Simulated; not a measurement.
# Charge state −1 of H_i (bond centre, by O) in Al2O3 (R-3c)

Wanted: the geometry of H_i (bond centre, by O) at charge −1 in Al2O3 (R-3c), and the states that it brings. We take a cell of 80 host atoms with 1 H put in.

Calculated with an electronic-structure code; plane-wave PAW DFT, PBEsol; relaxation and single points of a defect supercell at fixed charge in a uniform background.

### 1. The starting structure

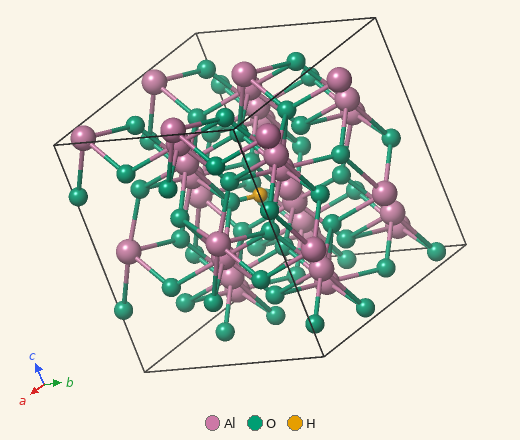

The starting structure, seen slightly off an axis (aluminium pink, oxygen teal, hydrogen orange). Some periodic images of atoms are drawn too.

The cell holds 81 atoms: 32 Al, 48 O and 1 H. Its edges and angles: a = 10.278 Å, b = 10.278 Å, c = 10.278 Å, α = 55.3°, β = 55.3°, γ = 55.3°. It derives from Al2O3 (space group R-3c). Nearest the centre at fractional (0.526, 0.352, 0.449): H81 at 0.00 Å, Al2 at 0.93 Å, O49 at 0.93 Å, O18 at 2.13 Å, O47 at 2.19 Å, O26 at 2.24 Å, Al53 at 2.24 Å, O20 at 2.24 Å. The cell carries charge −1.

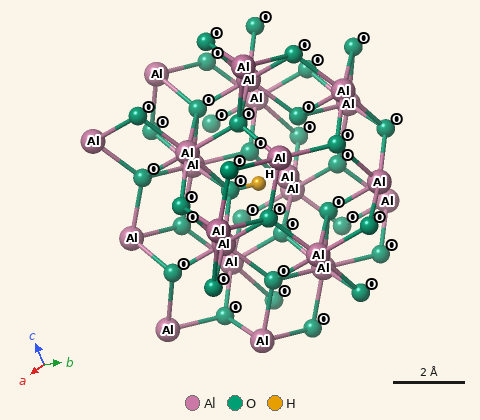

The atoms within 5 Å of the centre.

Screening for the image-charge correction: ε∞ = (3.29, 3.29, 3.26), ε0 = (9.66, 9.66, 11.75), from a response run on this crystal (DFPT, PBEsol) at that run's own cell.

The cell's shortest repeat is 9.5 Å.

### 2. Relaxing the atoms, PBEsol

Each atom starts 0.05 Å or so off its site in a random direction. Forces are taken at one point at (¼, ¼, ¼). The cell holds 1 electron more than the neutral one, with a uniform background that keeps it neutral on the whole.

Input file qm1.relax/input.yaml:

```yaml
crystal:
  lattice:
    - [4.77330533, 2.75586912, 8.67524507]
    - [-4.77330533, 2.75586912, 8.67524507]
    - [0.0, -5.51173823, 8.67524507]
  atoms:
    - { symbol: Al, position: [0.3239766, 0.3239766, 0.3239766] }
    - { symbol: Al, position: [0.4260234, 0.4260234, 0.4260234] }
    - { symbol: Al, position: [0.0739766, 0.0739766, 0.0739766] }
    - { symbol: Al, position: [0.1760234, 0.1760234, 0.1760234] }
    - { symbol: O, position: [0.22208415, 0.02791585, 0.375] }
    - { symbol: O, position: [0.47208415, 0.125, 0.27791585] }
    - { symbol: O, position: [0.02791585, 0.375, 0.22208415] }
    - { symbol: O, position: [0.375, 0.22208415, 0.02791585] }
    - { symbol: O, position: [0.125, 0.27791585, 0.47208415] }
    - { symbol: O, position: [0.27791585, 0.47208415, 0.125] }
    - { symbol: Al, position: [0.3239766, 0.3239766, 0.8239766] }
    - { symbol: Al, position: [0.4260234, 0.4260234, 0.9260234] }
    - { symbol: Al, position: [0.0739766, 0.0739766, 0.5739766] }
    - { symbol: Al, position: [0.1760234, 0.1760234, 0.6760234] }
    - { symbol: O, position: [0.22208415, 0.02791585, 0.875] }
    - { symbol: O, position: [0.47208415, 0.125, 0.77791585] }
    - { symbol: O, position: [0.02791585, 0.375, 0.72208415] }
    - { symbol: O, position: [0.375, 0.22208415, 0.52791585] }
    - { symbol: O, position: [0.125, 0.27791585, 0.97208415] }
    - { symbol: O, position: [0.27791585, 0.47208415, 0.625] }
    - { symbol: Al, position: [0.3239766, 0.8239766, 0.3239766] }
    - { symbol: Al, position: [0.4260234, 0.9260234, 0.4260234] }
    - { symbol: Al, position: [0.0739766, 0.5739766, 0.0739766] }
    - { symbol: Al, position: [0.1760234, 0.6760234, 0.1760234] }
    - { symbol: O, position: [0.22208415, 0.52791585, 0.375] }
    - { symbol: O, position: [0.47208415, 0.625, 0.27791585] }
    - { symbol: O, position: [0.02791585, 0.875, 0.22208415] }
    - { symbol: O, position: [0.375, 0.72208415, 0.02791585] }
    - { symbol: O, position: [0.125, 0.77791585, 0.47208415] }
    - { symbol: O, position: [0.27791585, 0.97208415, 0.125] }
    - { symbol: Al, position: [0.3239766, 0.8239766, 0.8239766] }
    - { symbol: Al, position: [0.4260234, 0.9260234, 0.9260234] }
    - { symbol: Al, position: [0.0739766, 0.5739766, 0.5739766] }
    - { symbol: Al, position: [0.1760234, 0.6760234, 0.6760234] }
    - { symbol: O, position: [0.22208415, 0.52791585, 0.875] }
    - { symbol: O, position: [0.47208415, 0.625, 0.77791585] }
    - { symbol: O, position: [0.02791585, 0.875, 0.72208415] }
    - { symbol: O, position: [0.375, 0.72208415, 0.52791585] }
    - { symbol: O, position: [0.125, 0.77791585, 0.97208415] }
    - { symbol: O, position: [0.27791585, 0.97208415, 0.625] }
    - { symbol: Al, position: [0.8239766, 0.3239766, 0.3239766] }
    - { symbol: Al, position: [0.9260234, 0.4260234, 0.4260234] }
    - { symbol: Al, position: [0.5739766, 0.0739766, 0.0739766] }
    - { symbol: Al, position: [0.6760234, 0.1760234, 0.1760234] }
    - { symbol: O, position: [0.72208415, 0.02791585, 0.375] }
    - { symbol: O, position: [0.97208415, 0.125, 0.27791585] }
    - { symbol: O, position: [0.52791585, 0.375, 0.22208415] }
    - { symbol: O, position: [0.875, 0.22208415, 0.02791585] }
    - { symbol: O, position: [0.625, 0.27791585, 0.47208415] }
    - { symbol: O, position: [0.77791585, 0.47208415, 0.125] }
    - { symbol: Al, position: [0.8239766, 0.3239766, 0.8239766] }
    - { symbol: Al, position: [0.9260234, 0.4260234, 0.9260234] }
    - { symbol: Al, position: [0.5739766, 0.0739766, 0.5739766] }
    - { symbol: Al, position: [0.6760234, 0.1760234, 0.6760234] }
    - { symbol: O, position: [0.72208415, 0.02791585, 0.875] }
    - { symbol: O, position: [0.97208415, 0.125, 0.77791585] }
    - { symbol: O, position: [0.52791585, 0.375, 0.72208415] }
    - { symbol: O, position: [0.875, 0.22208415, 0.52791585] }
    - { symbol: O, position: [0.625, 0.27791585, 0.97208415] }
    - { symbol: O, position: [0.77791585, 0.47208415, 0.625] }
    - { symbol: Al, position: [0.8239766, 0.8239766, 0.3239766] }
    - { symbol: Al, position: [0.9260234, 0.9260234, 0.4260234] }
    - { symbol: Al, position: [0.5739766, 0.5739766, 0.0739766] }
    - { symbol: Al, position: [0.6760234, 0.6760234, 0.1760234] }
    - { symbol: O, position: [0.72208415, 0.52791585, 0.375] }
    - { symbol: O, position: [0.97208415, 0.625, 0.27791585] }
    - { symbol: O, position: [0.52791585, 0.875, 0.22208415] }
    - { symbol: O, position: [0.875, 0.72208415, 0.02791585] }
    - { symbol: O, position: [0.625, 0.77791585, 0.47208415] }
    - { symbol: O, position: [0.77791585, 0.97208415, 0.125] }
    - { symbol: Al, position: [0.8239766, 0.8239766, 0.8239766] }
    - { symbol: Al, position: [0.9260234, 0.9260234, 0.9260234] }
    - { symbol: Al, position: [0.5739766, 0.5739766, 0.5739766] }
    - { symbol: Al, position: [0.6760234, 0.6760234, 0.6760234] }
    - { symbol: O, position: [0.72208415, 0.52791585, 0.875] }
    - { symbol: O, position: [0.97208415, 0.625, 0.77791585] }
    - { symbol: O, position: [0.52791585, 0.875, 0.72208415] }
    - { symbol: O, position: [0.875, 0.72208415, 0.52791585] }
    - { symbol: O, position: [0.625, 0.77791585, 0.97208415] }
    - { symbol: O, position: [0.77791585, 0.97208415, 0.625] }
    - { symbol: H, position: [0.525524, 0.35206, 0.448988] }
  host:
    repeats: [2, 2, 2]
    atoms:
      - { symbol: Al, position: [0.6479532, 0.6479532, 0.6479532] }
      - { symbol: Al, position: [0.8520468, 0.8520468, 0.8520468] }
      # ... 8 more atoms of the perfect host
total_charge: -1
basis:
  ecutwfc: 420
  xc_grid: 2
hamiltonian:
  xc: pbesol
  pseudopotentials: { kind: paw, paw: { folder: soft_1 }, xc_functional: pbe }
kpoints:
  mp_grid: { grid: [1, 1, 1], shift: [0.25, 0.25, 0.25] }
scf:
  occupations: { method: fixed }
  max_iter: 80
output:
  forces: true
  charged_corrections:
    epsilon: [3.29, 3.29, 3.26]
    static_epsilon: [9.66, 9.66, 11.75]
    defect_position: [0.525524, 0.35206, 0.448988]
relax:
  f_tol: 0.02
  max_steps: 80
  random_displacement: { amplitude: 0.05, seed: 3669 }
checkpoint:
  write: "../qm1.relax.run"
  compress: false
  write_wavefunctions: true
  write_every: 100000
```

Started as:

```bash
$ dft run input.yaml --threads 4 --pin off --max-ram 7536MiB --backend cpu --events-out ev --progress --plain --runs-dir out
```

Numbers of over 12 decimals in the logs are rounded to 6 here.

Output:

```text
[... repeated set-up lines and file paths are left out, and long positions are rounded to six places ...]
Engine: dft, x86_64-unknown-linux-gnu
Pseudopotentials: kind: paw
Pseudopotential: Al, paw, valence charge 3, recommended cutoff 420 eV (normal), soft_1/Al.paw
Pseudopotential: O, paw, valence charge 6, recommended cutoff 420 eV (normal), soft_1/O.paw
Pseudopotential: H, paw, valence charge 1, recommended cutoff 420 eV (normal), soft_1/H.paw
Functional definition: PBEsol
  exchange = pbesol_x
  correlation = pbesol_c
Crystal: 81 atoms, lattice volume = 684.717 Å³
Basis set: ecut = 420 eV, 13355 PW (Γ), exchange–correlation on 144×144×144 points (8 copies of the dense FFT grid, shifted against one another)
Bands: 274, of which v1, the nominal top of the filled ones, is band 193 counted from 1 (192 counted from 0)
Symmetry: 1 space group operations
k-points: 1
Non-local potential: Al, projectors of the file, l = 0: 2, l = 1: 2, l = 2: 1
Non-local potential: O, projectors of the file, l = 0: 2, l = 1: 2, l = 2: 1
Non-local potential: H, projectors of the file, l = 0: 2, l = 1: 1
PAW form: soft (Blöchl's): semilocal exchange-correlation on the pseudo side does not see the compensation charge
PAW frozen core: Al, regenerated for the run's functional, and the local potential with it (the file was generated under x = pbe(κ = 0.804, μ = 0.219515), c = pbe(β = 0.066725))
PAW frozen core: O, regenerated for the run's functional, and the local potential with it (the file was generated under x = pbe(κ = 0.804, μ = 0.219515), c = pbe(β = 0.066725))
PAW one-centre angular grid: Al, 110 points (default); XC on 64 Gauss nodes
PAW one-centre angular grid: O, 110 points (default); XC on 64 Gauss nodes
PAW one-centre angular grid: H, 110 points (default); XC on 64 Gauss nodes
Initial density: superposition of atomic densities (chi_scale 0.1, normalization cell, long waves kept (reshape's long-wave potential 0.06 eV rms))
Initial wavefunctions: pseudopotential atomic-orbital guess
Functional: x = pbesol(κ = 0.804, μ = 0.123457), c = pbesol(β = 0.046)
SCF iter   1: F=—  HF=-43840.422191 eV  |F-HF|=—  |Δ(HF+E_count)|=         —  Δρ=1.14e-1  dr2=8.43e1  ethr=3.10e-3  ⟨swp⟩=5.0  Hψ=893  notcnv=0  defer=79
preconditioner: auto → Resta (q_TF=auto, 2.480 Å⁻¹)  ε∞=3.3  [insulator: Δε(μ)=1.130 eV  Ē_g=18.260 eV  n_scr=174 (ndim 8)  ℏωp=27.8 eV  f_vac=0.000  ε∞_Penn≈3.3]
SCF iter   2: F=—  HF=-43818.065914 eV  |F-HF|=—  |Δ(HF+E_count)|=    2.24e1  Δρ=4.13e-2  dr2=5.86e0  ethr=3.10e-3  ⟨swp⟩=3.0  Hψ=484  notcnv=0  defer=79
SCF iter   3: F=—  HF=-43816.724660 eV  |F-HF|=—  |Δ(HF+E_count)|=    1.34e0  Δρ=1.98e-2  dr2=1.57e0  ethr=1.52e-3  ⟨swp⟩=2.0  Hψ=284  notcnv=0  defer=79
SCF iter   4: F=—  HF=-43816.453922 eV  |F-HF|=—  |Δ(HF+E_count)|=   2.71e-1  Δρ=4.82e-3  dr2=2.18e-1  ethr=4.07e-4  ⟨swp⟩=3.0  Hψ=397  notcnv=0  defer=79
SCF iter   5: F=—  HF=-43816.423441 eV  |F-HF|=—  |Δ(HF+E_count)|=   3.05e-2  Δρ=1.27e-3  dr2=6.55e-3  ethr=5.65e-5  ⟨swp⟩=3.0  Hψ=479  notcnv=0  defer=79
SCF iter   6: F=—  HF=-43816.427104 eV  |F-HF|=—  |Δ(HF+E_count)|=   3.66e-3  Δρ=3.76e-4  dr2=7.73e-4  ethr=1.70e-6  ⟨swp⟩=3.0  Hψ=396  notcnv=0  defer=79
SCF iter   7: F=—  HF=-43816.427165 eV  |F-HF|=—  |Δ(HF+E_count)|=   6.11e-5  Δρ=1.47e-4  dr2=1.17e-4  ethr=2.00e-7  ⟨swp⟩=2.0  Hψ=393  notcnv=0  defer=79
SCF iter   8: F=-43816.427166 eV  HF=-43816.427166 eV  |F-HF|=4.19e-7  |Δ(HF+E_count)|=   4.14e-7  Δρ=3.45e-5  dr2=8.26e-6  ethr=2.59e-9  ⟨swp⟩=3.0  Hψ=1009  notcnv=0
SCF 1 converged in 8 iterations: F = -43816.427166 eV  dr2 = 8.26e-6
  greatest PAW one-centre occupation: 0.886 electrons in one spin orbital (limit 2), on the O atom at site 48 (counted from 0), in its partial waves of l = 0
relax step   1: F+E_penalty+E_count = -43816.42716619 eV  Δ(F+E_penalty+E_count) = +0.000e0 eV  max|allowed force component| = 2.974e1 eV/Å  Δτ_max = 0.0000 Å  (8 SCF iters, dr2 threshold 1.00e-5 eV, accepted)
[... the SCF cycles and remarks between the steps are left out from here to the last step ...]
relax step   2: F+E_penalty+E_count = -43822.21957238 eV  Δ(F+E_penalty+E_count) = -5.792e0 eV  max|allowed force component| = 1.612e1 eV/Å  Δτ_max = 0.1035 Å  (7 SCF iters, dr2 threshold 1.00e-4 eV, accepted)
relax step   3: F+E_penalty+E_count = -43826.62911358 eV  Δ(F+E_penalty+E_count) = -4.410e0 eV  max|allowed force component| = 5.469e0 eV/Å  Δτ_max = 0.1949 Å  (9 SCF iters, dr2 threshold 1.00e-4 eV, accepted)
relax step   4: F+E_penalty+E_count = -43828.22211069 eV  Δ(F+E_penalty+E_count) = -1.593e0 eV  max|allowed force component| = 4.478e0 eV/Å  Δτ_max = 0.2000 Å  (7 SCF iters, dr2 threshold 1.00e-4 eV, accepted)
relax step   5: F+E_penalty+E_count = -43829.32479858 eV  Δ(F+E_penalty+E_count) = -1.103e0 eV  max|allowed force component| = 3.649e0 eV/Å  Δτ_max = 0.1954 Å  (6 SCF iters, dr2 threshold 1.00e-4 eV, accepted)
relax step   6: F+E_penalty+E_count = -43830.04599885 eV  Δ(F+E_penalty+E_count) = -7.212e-1 eV  max|allowed force component| = 2.252e0 eV/Å  Δτ_max = 0.1935 Å  (6 SCF iters, dr2 threshold 1.00e-4 eV, accepted)
relax step   7: F+E_penalty+E_count = -43830.48599929 eV  Δ(F+E_penalty+E_count) = -4.400e-1 eV  max|allowed force component| = 9.476e-1 eV/Å  Δτ_max = 0.2000 Å  (5 SCF iters, dr2 threshold 1.00e-4 eV, accepted)
relax step   8: F+E_penalty+E_count = -43830.80521668 eV  Δ(F+E_penalty+E_count) = -3.192e-1 eV  max|allowed force component| = 6.791e-1 eV/Å  Δτ_max = 0.2000 Å  (5 SCF iters, dr2 threshold 1.00e-4 eV, accepted)
relax step   9: F+E_penalty+E_count = -43831.06533350 eV  Δ(F+E_penalty+E_count) = -2.601e-1 eV  max|allowed force component| = 6.962e-1 eV/Å  Δτ_max = 0.2000 Å  (5 SCF iters, dr2 threshold 8.17e-5 eV, accepted)
relax step  10: F+E_penalty+E_count = -43831.36190705 eV  Δ(F+E_penalty+E_count) = -2.966e-1 eV  max|allowed force component| = 7.925e-1 eV/Å  Δτ_max = 0.1974 Å  (5 SCF iters, dr2 threshold 1.00e-4 eV, accepted)
relax step  11: F+E_penalty+E_count = -43831.76023785 eV  Δ(F+E_penalty+E_count) = -3.983e-1 eV  max|allowed force component| = 8.576e-1 eV/Å  Δτ_max = 0.1952 Å  (6 SCF iters, dr2 threshold 1.00e-4 eV, accepted)
relax step  12: F+E_penalty+E_count = -43831.97917576 eV  Δ(F+E_penalty+E_count) = -2.189e-1 eV  max|allowed force component| = 1.559e-1 eV/Å  Δτ_max = 0.1704 Å  (5 SCF iters, dr2 threshold 1.00e-4 eV, accepted)
relax step  13: F+E_penalty+E_count = -43831.98408721 eV  Δ(F+E_penalty+E_count) = -4.911e-3 eV  max|allowed force component| = 1.805e-2 eV/Å  Δτ_max = 0.0094 Å  (5 SCF iters, dr2 threshold 1.52e-6 eV, accepted)
iter 1 solved again at ethr=5.49e-11 eV; its pass at ethr=3.10e-3 eV (dr2=2.12e-7 eV) is discarded
SCF iter   1: F=—  HF=-43831.984086 eV  |F-HF|=—  |Δ(HF+E_count)|=         —  Δρ=6.27e-6  dr2=2.15e-7  ethr=5.49e-11  ⟨swp⟩=1.0  Hψ=623  notcnv=0  defer=77
SCF iter   2: F=-43831.984087 eV  HF=-43831.984087 eV  |F-HF|=2.98e-9  |Δ(HF+E_count)|=   9.33e-7  Δρ=2.32e-6  dr2=3.74e-8  ethr=2.59e-11  ⟨swp⟩=2.0  Hψ=858  notcnv=0
SCF 14 converged in 2 iterations: F = -43831.984087 eV  dr2 = 3.74e-8
relax step  14: F+E_penalty+E_count = -43831.98408729 eV  Δ(F+E_penalty+E_count) = -8.433e-8 eV  max|allowed force component| = 1.808e-2 eV/Å  Δτ_max = 0.0000 Å  (2 SCF iters, accepted)
NSCF: frozen V_eff on 1 k-points
the band table was solved once a step of the walk had ended and its energy, with any forces and stress, was formed, with the checks that follow a solve (1383 applications of the Hamiltonian). They found nothing against the state; [...]
SCF converged after 2 iterations
Free energy (F): -43831.984087 eV
Harris-Foulkes:  -43831.984087 eV  (|F-HF|=2.98e-9)
Internal energy: -43831.984087 eV  (E = F + TS)
E sigma→0 (E₀):  -43831.984087 eV
Fermi energy:    10.346374 eV
--- Per-component energies (eV) ---
  E_band       = 481.803289
  E_kinetic    = 9131.033587
  E_local      = -15664.758088  (includes V_loc(G=0)·N_el)
  E_nonlocal   = 2831.902443
  E_hartree    = 5927.758477
  E_xc         = -4701.239505
  E_vxc        = -5442.126873  (∫ρ·V_xc dr)
  E_paw        = -22182.283443  (= ΣΔE_a)
  E_vpaw       = -2229.802621  (= ΣTr[D̂ρ^β])
  E_aug_tail   = 0.036924  (compensation charges beyond the density's cutoff)
  E_ewald      = -19176.740753
  E_core_change = 2.306270  (= ΣΔE_core)
  E_smearing   = -0.000000  (= −TS)
  E_closure    = -0.000000  (closes the sum)
  E_deformation_potential = -18.603674  (in the stress; not in F)
  Σ components = -43831.984087   (vs F -43831.984087, Δ=0.00e0)
--- Forces (eV/Å), atoms counted from 1 ---
  atom   1  Al     0.00197769    -0.00045502     0.00831267
  atom   2  Al     0.00382578    -0.00014557     0.01031791
  [... 15 atoms left out ...]
  atom  18  O     -0.00363824     0.00640311     0.00448103
  [... 1 atom left out ...]
  atom  20  O     -0.00148680    -0.00216958    -0.00156977
  [... 5 atoms left out ...]
  atom  26  O      0.00362522     0.00551016    -0.00148731
  [... 14 atoms left out ...]
  atom  41  Al     0.00644903    -0.00463640    -0.00684892
  [... 5 atoms left out ...]
  atom  47  O     -0.00363608    -0.00531003     0.00455163
  [... 1 atom left out ...]
  atom  49  O      0.00044912    -0.00260550    -0.00301284
  [... 3 atoms left out ...]
  atom  53  Al    -0.00121250     0.00909041     0.01808037
  atom  54  Al     0.00771708    -0.00012940     0.00358779
  [... 26 atoms left out ...]
  atom  81  H     -0.00211259     0.00014530     0.00042781
  max |Σ_I F_I| component: 7.79e-6 eV/Å
--- Charged-cell corrections in eV (Makov–Payne, q = -1.000 e, ε = [9.660, 9.660, 11.750]) ---
  F (periodic)     = -43831.984087  (uncorrected; the corrections below are reported, never added to it)
  E_corr1          = +0.228800  (monopole, q²α_M/2ε̄L, of the cell on which ε is isotropic)
  F Makov-Payne    = -43831.755288  (F + E_corr1; no measured alignment; for a localised charge, not one spread in a band: unchecked)
  no potential alignment in this run, which stands beside a crystal: run the host's input off dft write-host-input, and read the two finished runs by dft place-levels (neither reads a slab, a wire or a sheet, whose cell leaves a vacuum)
--- Band table (eV) ---
  k-point 0: bands = ["-11.5459", "-11.0254", "-10.5898", "-10.5892", [... 266 left out ...] "20.5907", "20.5994", "20.6886", "20.6888"]
--- Relaxed structure (14 steps of the walk, 14 accepted, 0 SCFs on fresh bases) ---
  F+E_penalty+E_count = -43831.98408729 eV   max|allowed force component| = 1.808e-2 eV/Å
  atoms:
    - { symbol: Al, position: [0.327552, 0.325960, 0.327167] }
    - { symbol: Al, position: [0.435706, 0.434094, 0.435307] }
    [... 15 atoms left out ...]
    - { symbol: O, position: [0.375182, 0.221376, 0.529888] }
    [... 1 atom left out ...]
    - { symbol: O, position: [0.261265, 0.467271, 0.638288] }
    [... 5 atoms left out ...]
    - { symbol: O, position: [0.468818, 0.637098, 0.260902] }
    [... 14 atoms left out ...]
    - { symbol: Al, position: [0.827744, 0.322105, 0.321772] }
    [... 5 atoms left out ...]
    - { symbol: O, position: [0.530280, 0.373570, 0.222601] }
    [... 1 atom left out ...]
    - { symbol: O, position: [0.638738, 0.259631, 0.468440] }
    [... 3 atoms left out ...]
    - { symbol: Al, position: [0.574343, 0.070657, 0.572202] }
    - { symbol: Al, position: [0.677788, 0.170654, 0.675877] }
    [... 26 atoms left out ...]
    - { symbol: H, position: [0.500065, 0.498303, 0.499606] }
```

The job ended after 57 s (4 threads of Intel Xeon 6975P-C (Granite Rapids), shared host; peak memory 1.4 GiB; 3.3 min of CPU time).

[end of part 1 of 2]

[Logs are printed without paths, hosts, clocks, repeated set-up lines and the standing remarks that a program may print on its own settings, such as how far it seeks lower states.]

[Hosts, paths, dates, database ids (printed as entryN), source tags and the programs' standing remarks are cut or masked in the printed files.]

[A defect's name tells the site on which it was built; relaxed atoms can leave that site.]

[For some hosts the program warned that the k-mesh of the response run may be too coarse for force constants and the static dielectric constant; such warnings are not shown here.]
